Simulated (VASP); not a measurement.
# Counting the atoms in a cell of VRu

VRu, cubic, space group Pm3̄m (No. 221); a = 2.951 Å. Cell and atoms were relaxed with LDA in VASP.

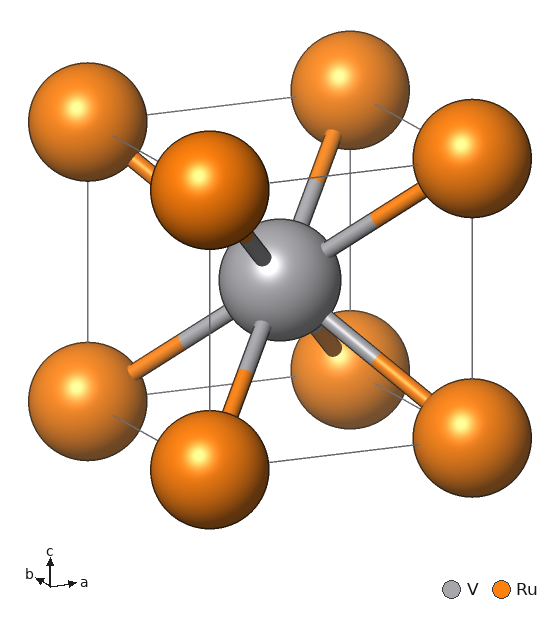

An atom on a face belongs half to this cell, one on an edge a quarter and one at a corner an eighth, since the neighbouring cells share it. That gives:

| element | place | drawn | share of each | atoms |
| --- | --- | --- | --- | --- |
| V | inside | 1 | 1 | 1 |
| Ru | at a corner | 8 | 1/8 | 1 |

So the cell holds 1 V and 1 Ru, which is one formula unit of VRu.

Its volume is 25.71 Å³ and the atoms in it weigh 152.01 u, so the density is 152.01 × 1.6605 / 25.71 = 9.82 g/cm³.

The relaxed cell's volume is 3.8 % smaller than the measured one.

Measured cost: 33 s on 2 MPI ranks of Intel Xeon Platinum 8259CL at 2.50GHz (Skylake/Cascade Lake), shared host (VASP, cell relaxation, LDA, spin-polarised, VRu, 2 atoms, k-mesh 8×8×8, cutoff 520 eV).
